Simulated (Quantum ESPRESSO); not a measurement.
# Density of states of BaZrO₃ by PBE, PBE with spin–orbit coupling and PBEsol

BaZrO₃ in the cubic space group Pm3̄m; a = 4.191 Å. The same cell was run in Quantum ESPRESSO with PBE, PBE with spin–orbit coupling and PBEsol. Each set counts from its own valence-band top. Curves are smoothed (Gaussian, σ = 0.1 eV).

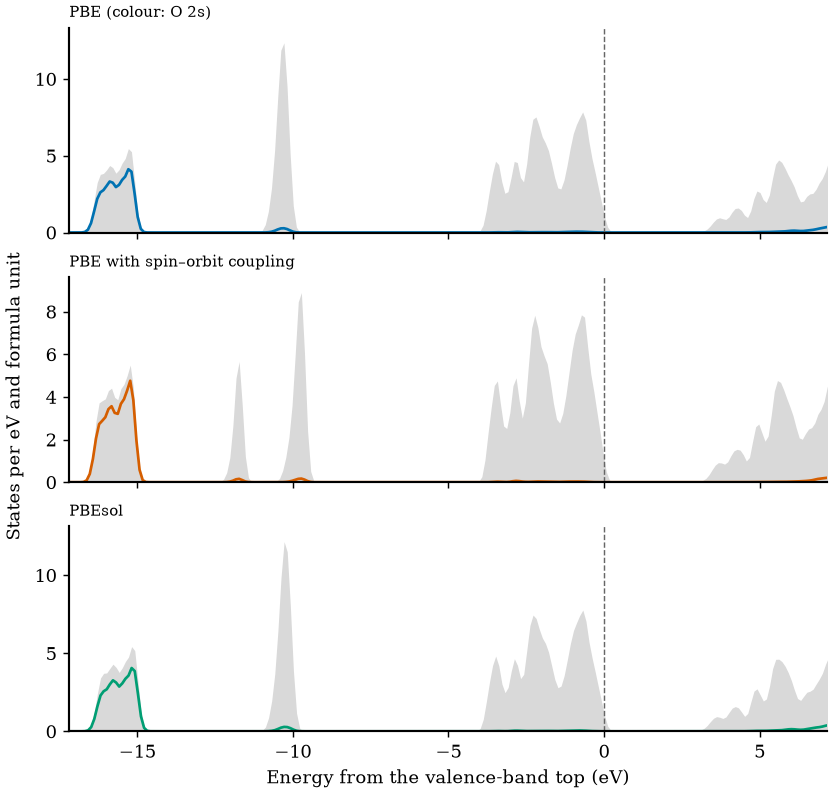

Means are taken over the group of filled bands that holds most of a shell.

| level | gap (eV) | mean energy of filled O 2s (eV) | mean energy of filled O 2p (eV) |
| --- | --- | --- | --- |
| PBE | 3.23 | −15.67 | −1.67 |
| PBE with spin–orbit coupling | 3.19 | −15.65 | −1.69 |
| PBEsol | 3.15 | −15.57 | −1.69 |

PBE gives the widest gap, 3.23 eV, and PBEsol the narrowest, 3.15 eV. Counted from the valence-band top, the filled O 2s states lie at −15.57 eV on average with PBEsol and at −15.67 eV with PBE. A mean energy doesn't show how spin–orbit coupling splits a shell; the curves do.

Unless a measurement is named, the values are calculated.

Wall times in the study that this comes from, which may hold more runs than are used here (BaZrO3, 5 atoms, k-mesh 6×6×6), all on 4 MPI ranks of Intel Xeon at 2.80GHz (Skylake/Cascade Lake), shared host:

| program | run | level | cutoff | wall time |
| --- | --- | --- | --- | --- |
| Quantum ESPRESSO's pw.x | SCF | PBE | 544.2 eV | 8 s |
| Quantum ESPRESSO's projwfc.x | projections | PBE | 544.2 eV | 2.3 s |
| Quantum ESPRESSO's pw.x | SCF | PBE, spin-orbit | 1142.9 eV | 71 s |
| Quantum ESPRESSO's projwfc.x | projections | PBE, spin-orbit | 1142.9 eV | 4.2 s |
| Quantum ESPRESSO's pw.x | SCF | PBEsol | 544.2 eV | 7.8 s |
| Quantum ESPRESSO's projwfc.x | projections | PBEsol | 544.2 eV | 2.3 s |

Each time is that of one step. Some steps read the files of earlier runs, which need not all be listed here.

[This study's Quantum ESPRESSO runs used version 7.5.]
